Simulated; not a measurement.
# C₄H₂: reading failed and doubtful runs

3 inputs were typed for C₄H₂. Each is run as it stands; the log then has to tell whether the result can be used.

The runs use an electronic-structure code, Gaussian basis; the settings change from run to run.

## 1. The geometry

An earlier PBE0-D4 in a triple-zeta def2 set relaxation fixed the geometry.

SMILES `C#CC#C`, 6 atoms, charge 0, spin multiplicity 1.

Atoms are counted from 1 here; the program's logs count them from 0.

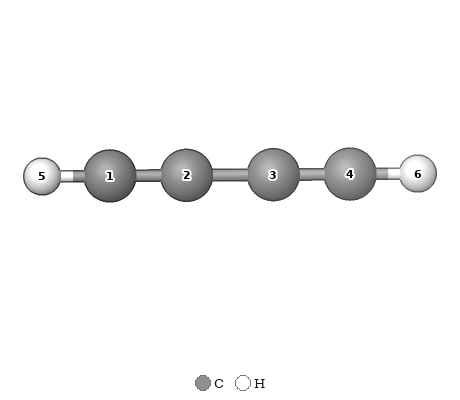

The structure; carbon grey, hydrogen white; atoms are numbered from 1 in the order of the file.

Geometry (Å):

```csv
atom,x (Å),y (Å),z (Å)
C1,1.4260,-1.1132,0.5668
C2,0.5199,-0.4093,0.2000
C3,-0.5060,0.3879,-0.2154
C4,-1.4120,1.0919,-0.5822
H5,2.2266,-1.7352,0.8909
H6,-2.2125,1.7139,-0.9063
```

## 2. Input 1

File in.yaml:

```yaml
crystal:
  periodic: [false, false, false]
  atoms:
    - {symbol: C, position_ang: [2.694666, -2.103684, 1.071067]}
    - {symbol: C, position_ang: [0.982550, -0.773410, 0.377915]}
    - {symbol: C, position_ang: [-0.956151, 0.732978, -0.406977]}
    - {symbol: C, position_ang: [-2.668216, 2.063306, -1.100153]}
    - {symbol: H, position_ang: [4.207595, -3.279138, 1.683489]}
    - {symbol: H, position_ang: [-4.181073, 3.238815, -1.712647]}
basis:
  gaussian: {orbitals: aug-cc-pVDZ, point_charges: [{charge: 1.00, position_ang: [6.735, -0.799, -0.912]}]}
total_charge: 1
magnetization: {spin_polarized: true, initial_magnetization: 1}
hamiltonian: {xc: {name: PBE-QIDH}}
```

The run is started by

```
$ dft run in.yaml --threads 4 --pin off --events-out ev --progress --plain --max-ram 10444MiB
```

The log of the run, cut to the lines that bear on the results:

```text
Functional definition: PBE-QIDH
  name "PBE-QIDH"
  cite "Brémond, Sancho-García, Pérez-Jiménez & Adamo, J. Chem. Phys. 141, 031101 (2014) doi:10.1063/1.4890314"
  cite "Perdew, Burke & Ernzerhof, Phys. Rev. Lett. 77, 3865 (1996) doi:10.1103/PhysRevLett.77.3865"
[...]
1126 factors; integrals over basis functions are off by at most 5.3e-4 eV
[...]
mean field -4129.19310336 eV, -151.7450476809 hartree, gradient 1.9e-10 eV, S^2 4.103073; 11 other end points of the search recorded, 0 dependent functions left out
4 core orbitals not correlated: weight in the atoms' cores, before any rotation towards them, 1.000 or more for the frozen orbitals, at most 0.000 for the correlated occupied ones
reference -4129.19313253 eV, -151.7450487527 hartree; 9, 8 occupied and 97, 98 virtual orbitals, 1126 factors
second order -8.68688050 eV of doubles, -0.00000000 eV of singles
Total energy: -4132.08875936 eV, -151.8514610761 hartree
```

Wall time 67 s (4 threads of Arm Neoverse V1, shared host); peak memory 0.33 GiB.

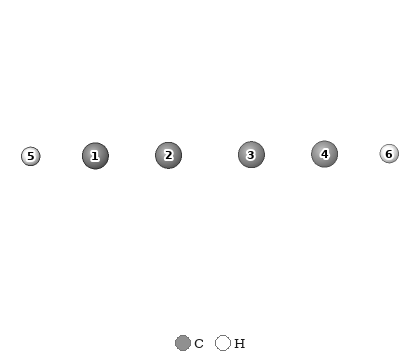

The geometry of this input.

What is wrong: The run converged, but a converged run isn't a right one. The coordinates are in bohr but typed as ångström. The shortest distance is 2.01 Å (C4–H6), against 1.06 Å in the relaxed molecule. It also asks for charge 1 and multiplicity 2, another species or state than the molecule above. Its energy is no property of the relaxed molecule. Cure: take the coordinates from the file in ångström, and remove the point charge, and set charge and spin to those of the species named.

## 3. Input 2

File in.yaml:

```yaml
crystal:
  periodic: [false, false, false]
  atoms:
    - {symbol: C, position_ang: [2.694666, -2.103684, 1.071067]}
    - {symbol: C, position_ang: [0.982550, -0.773410, 0.377915]}
    - {symbol: C, position_ang: [-0.956151, 0.732978, -0.406977]}
    - {symbol: C, position_ang: [-2.668216, 2.063306, -1.100153]}
    - {symbol: H, position_ang: [4.207595, -3.279138, 1.683489]}
    - {symbol: H, position_ang: [-4.181073, 3.238815, -1.712647]}
basis:
  gaussian: {orbitals: cc-pVTZ-DK, nuclear_model: gaussian}
hamiltonian: {xc: {name: BHLYP}, dispersion: d3bj}
```

Same command.

The log of the run, cut to the lines that bear on the results:

```text
Functional definition: BHLYP
  name "BHLYP"
  cite "Becke, J. Chem. Phys. 98, 1372 (1993) doi:10.1063/1.464304"
  cite "Becke, Phys. Rev. A 38, 3098 (1988) doi:10.1103/PhysRevA.38.3098"
  cite "Lee, Yang & Parr, Phys. Rev. B 37, 785 (1988) doi:10.1103/PhysRevB.37.785"
[...]
892 factors; their error is unknown
[...]
mean field -4144.84287461 eV, -152.3201661666 hartree, gradient 2.2e-6 eV, S^2 0.000000; 6 other end points of the search recorded, 0 dependent functions left out
reference -4144.84306971 eV, -152.3201733364 hartree; 13, 13 occupied and 135, 135 virtual orbitals, 892 factors
Total energy: -4144.96588714 eV, -152.3246867934 hartree
Relativity: scalar
```

Run time: 26 s. Hardware: 4 threads of Arm Neoverse V1, shared host; peak memory 0.25 GiB.

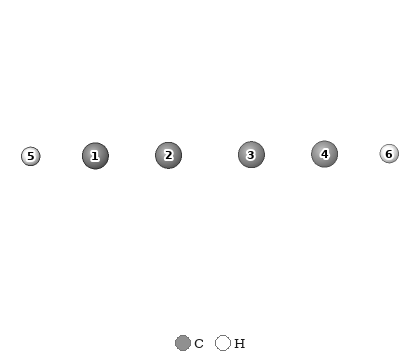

The geometry of this input.

Diagnosis: The run converged, but a converged run isn't a right one. The coordinates are in bohr but typed as ångström. The shortest distance is 2.01 Å (C4–H6), against 1.06 Å in the relaxed molecule. Its energy is no property of the relaxed molecule. Cure: take the coordinates from the file in ångström.

## 4. Input 3

File in.yaml:

```yaml
crystal:
  periodic: [false, false, false]
  atoms:
    - {symbol: C, position_ang: [2.691997, -2.096306, 0.944437]}
    - {symbol: C, position_ang: [1.083333, -0.827290, 0.363395]}
    - {symbol: C, position_ang: [-0.976477, 0.529578, -0.412545]}
    - {symbol: C, position_ang: [-2.716852, 2.178459, -1.187546]}
    - {symbol: H, position_ang: [4.290580, -3.296269, 1.615633]}
    - {symbol: H, position_ang: [-4.144588, 3.289803, -1.699257]}
basis:
  gaussian: {orbitals: aug-cc-pVTZ}
hamiltonian: {xc: {name: HF}}
correlation: {method: mp2, electrons: all}
```

The command is unchanged.

The log of the run, cut to the lines that bear on the results:

```text
Functional definition: HF
  name "HF"
  cite "Fock, Z. Phys. 61, 126 (1930) doi:10.1007/BF01340294"
  parent pbe
[...]
1359 factors; integrals over basis functions are off by at most 9.0e-4 eV
[...]
mean field -4117.83366620 eV, -151.3275960649 hartree, gradient 2.4e-8 eV, S^2 0.000000; 13 other end points of the search recorded, 0 dependent functions left out; unrestricted orbitals would lower it
[...]
unrestricted determinant -4129.61735045 eV, -151.7606384737 hartree, S^2 4.4884
reference -4117.83366620 eV, -151.3275960649 hartree; 13, 13 occupied and 217, 217 virtual orbitals, 1359 factors
second order -20.54359911 eV of doubles, -0.00000000 eV of singles
Total energy: -4138.37726531 eV, -152.0825594072 hartree
```

Run time: 48 s. Hardware: 4 threads of Arm Neoverse V1, shared host; peak memory 0.5 GiB.

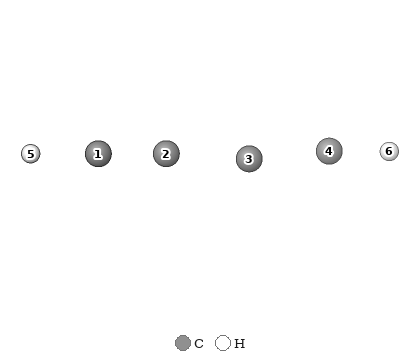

The geometry of this input.

What is wrong: The run converged, but a converged run isn't a right one. The coordinates are in bohr but typed as ångström. The shortest distance is 1.88 Å (C4–H6), against 1.06 Å in the relaxed molecule. Its energy is no property of the relaxed molecule. To mend it, take the coordinates from the file in ångström.

## 5. How the tries ended

```csv
input,level,ended,cause,time
1,PBE-QIDH/aug-cc-pVDZ,converged,the coordinates are in bohr but typed as ångström,67 s
2,BHLYP/cc-pVTZ-DK,converged,the coordinates are in bohr but typed as ångström,26 s
3,MP2/aug-cc-pVTZ,converged,the coordinates are in bohr but typed as ångström,48 s
```

3 converged. The dangerous case is the input that converges on a wrong geometry, charge, spin, basis or grid: often only a look at the input shows it.
